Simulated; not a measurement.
# H₄NO₂Si radical: single points with varied inputs, part 2 of 2

Gaussian basis; the settings change from run to run. The steps go on from the part before.

## Step 7: revPBE/def2-mTZVP

Options: D3(BJ) dispersion.

Contents of in.yaml:

```yaml
crystal:
  periodic: [false, false, false]
  atoms:
    - {symbol: N, position_ang: [-0.497988, 1.267001, 0.129323]}
    - {symbol: Si, position_ang: [0.096003, -0.243642, -0.376010]}
    - {symbol: O, position_ang: [1.641629, -0.288270, 0.202587]}
    - {symbol: O, position_ang: [-0.956478, -1.334688, 0.277860]}
    - {symbol: H, position_ang: [0.071205, 2.094005, 0.065113]}
    - {symbol: H, position_ang: [-1.483642, 1.467442, 0.110502]}
    - {symbol: H, position_ang: [2.250895, -0.848017, -0.280890]}
    - {symbol: H, position_ang: [-1.029425, -2.171029, -0.184186]}
basis:
  gaussian: {orbitals: def2-mTZVP}
magnetization: {spin_polarized: true, initial_magnetization: 1}
hamiltonian: {xc: {name: revPBE}, dispersion: d3bj}
output: {forces: true}
```

Command:

```console
$ dft run in.yaml --threads 4 --pin off --events-out ev --progress --plain --max-ram 10444MiB
```

Log:

```text
Functional definition: revPBE
  name "revPBE"
  cite "Zhang & Yang, Phys. Rev. Lett. 80, 890 (1998) doi:10.1103/PhysRevLett.80.890"
  cite "Perdew, Burke & Ernzerhof, Phys. Rev. Lett. 77, 3865 (1996) doi:10.1103/PhysRevLett.77.3865"
  parameter kappa = 1.245
  parameter beta = 0.06672455060314922
  exchange = pbe_x(kappa = kappa, mu = beta*pi^2/3)
  correlation = pbe_c(beta = beta)
832 factors; their error is unknown
mean field evaluation 1: about -13508.0802 eV, gradient 7.6e1 eV
mean field evaluation 2: about -13426.9387 eV, gradient 1.5e2 eV
mean field evaluation 4: about -13527.3423 eV, gradient 4.5e0 eV
mean field evaluation 8: about -13527.4501 eV, gradient 2.4e-1 eV
mean field evaluation 16: about -13527.4345 eV, gradient 1.3e-4 eV
mean field -13527.43447991 eV, -497.1240479124 hartree, gradient 4.0e-5 eV, S^2 0.751740; 0 other end points of the search recorded, 0 dependent functions left out
the calculation of the forces begins
reference -13527.43452639 eV, -497.1240496203 hartree; 21, 20 occupied and 80, 81 virtual orbitals, 832 factors
Total energy: -13527.78538288 eV, -497.1369433586 hartree
Atom 0 at    -0.497988     1.267001     0.129323 Å, force    -0.060636     0.175757     0.365348 eV/Å
Atom 1 at     0.096003    -0.243642    -0.376010 Å, force     0.018456    -0.128106    -1.158345 eV/Å
Atom 2 at     1.641629    -0.288270     0.202587 Å, force     0.528232     0.436227     0.777780 eV/Å
Atom 3 at    -0.956478    -1.334688     0.277860 Å, force    -0.644807    -0.034916     0.811055 eV/Å
Atom 4 at     0.071205     2.094005     0.065113 Å, force     0.243271     0.430870    -0.041177 eV/Å
Atom 5 at    -1.483642     1.467442     0.110502 Å, force    -0.475636     0.141390    -0.020233 eV/Å
Atom 6 at     2.250895    -0.848017    -0.280890 Å, force     0.450008    -0.407636    -0.375043 eV/Å
Atom 7 at    -1.029425    -2.171029    -0.184186 Å, force    -0.058889    -0.613585    -0.359385 eV/Å
Dipole moment:     0.005373    -0.036148    -0.327617 e Å
```

It took 1.2 s on 4 threads of Arm Neoverse V2, shared host.

Largest force 1.166 eV/Å, dipole 1.58 D, ⟨S²⟩ 0.752.

## Step 8: B97M-V/x2c-TZVPPall

Options: high accuracy.

Edit in.yaml of step 7 so:

```diff
@@ -12,5 +12,6 @@
 basis:
-  gaussian: {orbitals: def2-mTZVP}
+  gaussian: {orbitals: x2c-TZVPPall}
 magnetization: {spin_polarized: true, initial_magnetization: 1}
-hamiltonian: {xc: {name: revPBE}, dispersion: d3bj}
+hamiltonian: {xc: {name: B97M-V}}
+accuracy: high
 output: {forces: true}
```

Same command.

Log:

```text
Functional definition: B97M-V
  name "B97M-V"
  cite "Mardirossian & Head-Gordon, J. Chem. Phys. 142, 074111 (2015) doi:10.1063/1.4907719"
  cite "Becke, J. Chem. Phys. 107, 8554 (1997) doi:10.1063/1.475007"
  cite "Vydrov & Van Voorhis, J. Chem. Phys. 133, 244103 (2010) doi:10.1063/1.3521275"
  # Of w^i u^j: cxij and so on, Table III.
  parameter cx00 = 1.000
  parameter cx01 = 1.308
  parameter cx02 = 1.901
  parameter cx10 = 0.416
  parameter cx11 = 3.070
  parameter css00 = 1.000
  parameter css02 = -1.855
  parameter css10 = -5.668
  parameter css32 = -20.497
  parameter css42 = -20.364
  parameter cos00 = 1.000
  parameter cos01 = 1.573
  parameter cos03 = -6.298
  parameter cos10 = 2.535
  parameter cos32 = -6.427
  parameter b = 6.0
  parameter c = 0.01
  gx(w, u) = cx00 + cx01*u + cx02*u^2 + (cx10 + cx11*u)*w
  gss(w, u) = css00 + css02*u^2 + css10*w + (css32*w^3 + css42*w^4)*u^2
  gos(w, u) = cos00 + cos01*u + cos03*u^3 + cos10*w + cos32*w^3*u^2
  exchange = spin_sum(e_x_unif_s*gx(b97_w, b97_u_x))
  correlation = spin_sum(e_c_pw_mod_same_spin*gss(b97_w, b97_u_same))
      + integral(e_c_pw_mod_opposite_spin*gos(b97_w_opposite, b97_u_opposite)) + vv10(b, c)
3332 factors; integrals over basis functions are off by at most 4.7e-8 eV
mean field evaluation 1: about -13532.5626 eV, gradient 6.8e1 eV
mean field evaluation 2: about -13483.6111 eV, gradient 1.2e2 eV
mean field evaluation 4: about -13548.1421 eV, gradient 6.2e0 eV
mean field evaluation 8: about -13548.3186 eV, gradient 4.7e-1 eV
mean field evaluation 16: about -13548.3196 eV, gradient 1.6e-4 eV
mean field -13548.31958953 eV, -497.8915615342 hartree, gradient 8.4e-8 eV, S^2 0.752066; 0 other end points of the search recorded, 0 dependent functions left out
the calculation of the forces begins
reference -13548.31959527 eV, -497.8915617453 hartree; 21, 20 occupied and 170, 171 virtual orbitals, 3332 factors
Total energy: -13548.31959527 eV, -497.8915617453 hartree
Relativity: scalar
Atom 0 at    -0.497988     1.267001     0.129323 Å, force    -0.019654     0.053872     0.086795 eV/Å
Atom 1 at     0.096003    -0.243642    -0.376010 Å, force     0.027274    -0.075251    -0.115444 eV/Å
Atom 2 at     1.641629    -0.288270     0.202587 Å, force     0.058031    -0.075237    -0.079277 eV/Å
Atom 3 at    -0.956478    -1.334688     0.277860 Å, force     0.006974    -0.096234    -0.076979 eV/Å
Atom 4 at     0.071205     2.094005     0.065113 Å, force    -0.194552    -0.163975    -0.006145 eV/Å
Atom 5 at    -1.483642     1.467442     0.110502 Å, force     0.253192     0.016649    -0.019290 eV/Å
Atom 6 at     2.250895    -0.848017    -0.280890 Å, force    -0.170040     0.127630     0.108525 eV/Å
Atom 7 at    -1.029425    -2.171029    -0.184186 Å, force     0.038773     0.212546     0.101814 eV/Å
Dipole moment:     0.016103    -0.063586    -0.339261 e Å
```

Run time: 35 s. Hardware: 4 threads of Arm Neoverse V2, shared host; peak memory 1.4 GiB.

Largest force 0.255 eV/Å, dipole 1.66 D, ⟨S²⟩ 0.752.

## Step 9: MP2/def2-SVPD

This run has restricted open-shell orbitals, high accuracy, the search for lower states set to full.

Edit in.yaml of step 8 so:

```diff
@@ -12,6 +12,7 @@
 basis:
-  gaussian: {orbitals: x2c-TZVPPall}
-magnetization: {spin_polarized: true, initial_magnetization: 1}
-hamiltonian: {xc: {name: B97M-V}}
+  gaussian: {orbitals: def2-SVPD}
+magnetization: {spin_polarized: false, initial_magnetization: 1}
+hamiltonian: {xc: {name: HF}}
+correlation: {method: mp2}
 accuracy: high
-output: {forces: true}
+scf: {lower_state_search: full}
```

Same command.

Log:

```text
Functional definition: HF
  name "HF"
  cite "Fock, Z. Phys. 61, 126 (1930) doi:10.1007/BF01340294"
  parent pbe
  exchange = exact_x
  correlation = 0
2410 factors; integrals over basis functions are off by at most 3.9e-9 eV
mean field evaluation 1: about -13472.1029 eV, gradient 5.0e1 eV
mean field evaluation 2: about -13472.1121 eV, gradient 5.0e1 eV
mean field evaluation 4: about -13477.4479 eV, gradient 3.6e0 eV
mean field evaluation 8: about -13477.5180 eV, gradient 7.1e-2 eV
mean field evaluation 16: about -13283.3677 eV, gradient 2.2e2 eV
mean field evaluation 32: about -13440.8924 eV, gradient 8.8e1 eV
mean field evaluation 64: about -13436.1659 eV, gradient 1.0e2 eV
mean field evaluation 96: about -13477.5180 eV, gradient 1.8e-8 eV
mean field -13477.51799069 eV, -495.2896507682 hartree, gradient 9.5e-8 eV, S^2 0.750000; 5 other end points of the search recorded, 0 dependent functions left out
8 core orbitals not correlated: weight in the atoms' cores, before any rotation towards them, 1.000 or more for the frozen orbitals, at most 0.000 for the correlated occupied ones
reference -13477.51799069 eV, -495.2896507682 hartree; 13, 12 occupied and 101, 102 virtual orbitals, 2410 factors
second order -17.97998003 eV of doubles, -0.02074897 eV of singles
Total energy: -13495.51871970 eV, -495.9511653579 hartree
```

Wall time 6 s (4 threads of Arm Neoverse V2, shared host); peak memory 0.52 GiB.

## Step 10: B97M-V/aug-pcseg-2

This run has a grid of angular degree 11.

Edit in.yaml of step 9 so:

```diff
@@ -12,7 +12,4 @@
 basis:
-  gaussian: {orbitals: def2-SVPD}
-magnetization: {spin_polarized: false, initial_magnetization: 1}
-hamiltonian: {xc: {name: HF}}
-correlation: {method: mp2}
-accuracy: high
-scf: {lower_state_search: full}
+  gaussian: {orbitals: aug-pcseg-2, final_grid: {core_spheres: 5, valence_spheres: 4, degree: 11}}
+magnetization: {spin_polarized: true, initial_magnetization: 1}
+hamiltonian: {xc: {name: B97M-V}}
```

Launched as before.

Log:

```text
Functional definition: B97M-V
  name "B97M-V"
  cite "Mardirossian & Head-Gordon, J. Chem. Phys. 142, 074111 (2015) doi:10.1063/1.4907719"
  cite "Becke, J. Chem. Phys. 107, 8554 (1997) doi:10.1063/1.475007"
  cite "Vydrov & Van Voorhis, J. Chem. Phys. 133, 244103 (2010) doi:10.1063/1.3521275"
  # Of w^i u^j: cxij and so on, Table III.
  parameter cx00 = 1.000
  parameter cx01 = 1.308
  parameter cx02 = 1.901
  parameter cx10 = 0.416
  parameter cx11 = 3.070
  parameter css00 = 1.000
  parameter css02 = -1.855
  parameter css10 = -5.668
  parameter css32 = -20.497
  parameter css42 = -20.364
  parameter cos00 = 1.000
  parameter cos01 = 1.573
  parameter cos03 = -6.298
  parameter cos10 = 2.535
  parameter cos32 = -6.427
  parameter b = 6.0
  parameter c = 0.01
  gx(w, u) = cx00 + cx01*u + cx02*u^2 + (cx10 + cx11*u)*w
  gss(w, u) = css00 + css02*u^2 + css10*w + (css32*w^3 + css42*w^4)*u^2
  gos(w, u) = cos00 + cos01*u + cos03*u^3 + cos10*w + cos32*w^3*u^2
  exchange = spin_sum(e_x_unif_s*gx(b97_w, b97_u_x))
  correlation = spin_sum(e_c_pw_mod_same_spin*gss(b97_w, b97_u_same))
      + integral(e_c_pw_mod_opposite_spin*gos(b97_w_opposite, b97_u_opposite)) + vv10(b, c)
1154 factors; their error is unknown
mean field evaluation 1: about -13511.0943 eV, gradient 7.0e1 eV
mean field evaluation 2: about -13440.8468 eV, gradient 1.3e2 eV
mean field evaluation 4: about -13528.0775 eV, gradient 6.1e0 eV
mean field evaluation 8: about -13528.3162 eV, gradient 1.4e0 eV
mean field evaluation 16: about -13528.2859 eV, gradient 3.6e-3 eV
mean field -13528.28593935 eV, -497.1553384695 hartree, gradient 7.5e-5 eV, S^2 0.752128; 0 other end points of the search recorded, 0 dependent functions left out
reference -13528.28606797 eV, -497.1553431962 hartree; 21, 20 occupied and 259, 260 virtual orbitals, 1154 factors
Total energy: -13528.28606797 eV, -497.1553431962 hartree
```

Wall time 6 s (4 threads of Arm Neoverse V2, shared host); peak memory 0.45 GiB.

⟨S²⟩ 0.752.

## Step 11: The runs in one table

```csv
level,charge,multiplicity,geometry,functions,energy (eV),time
wB97/aug-cc-pVTZ,0,2,relaxed,280,-13530.445,8.5 s
HF/cc-pVTZ,0,4,relaxed,180,-13480.496,3.8 s
HSE06/def2-TZVP,0,2,relaxed,154,-13521.995,6.5 s
LC-wPBE/STO-3G,-1,1,relaxed,28,-13345.128,0.35 s
r2SCAN/pcseg-2,0,2,relaxed,180,-13528.658,4.3 s
revPBE/def2-mTZVP,0,2,relaxed,101,-13527.785,1.2 s
B97M-V/x2c-TZVPPall,0,2,relaxed,191,-13548.320,35 s
MP2/def2-SVPD,0,2,relaxed,122,-13495.519,6 s
B97M-V/aug-pcseg-2,0,2,relaxed,280,-13528.286,6 s
```

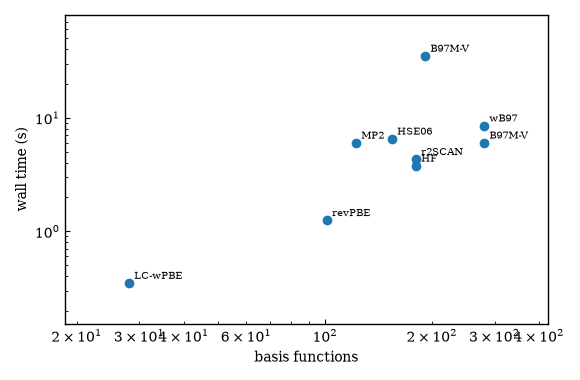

Wall time against the number of basis functions (shared host).

## Step 12: What came out

The summary covers parts 1 to 2.

```
                                         quantity                      value
                                             runs                          9
                                         quickest     LC-wPBE/STO-3G, 0.35 s
                                          slowest  B97M-V/x2c-TZVPPall, 35 s
spread of total energies, same state and geometry                    52.8 eV
                  dipole, same state and geometry             1.58 to 1.82 D
```

In words: B97M-V/x2c-TZVPPall took 100 times as long as LC-wPBE/STO-3G. The jobs differ in tasks and options as well as level. The totals spread over 53 eV; they can't be compared across methods or bases. Some of these runs are scalar-relativistic and others not, which shifts the totals of all-electron atoms past neon by eV; core potentials, where a basis has them, take the core out of the total altogether. At the PBE0-D4/def2-TZVP geometry and in the same state, runs without warnings or point charges leave forces up to 1.17 eV/Å (revPBE/def2-mTZVP). At that geometry and state the dipole changes by 15 % between the lowest and highest value.
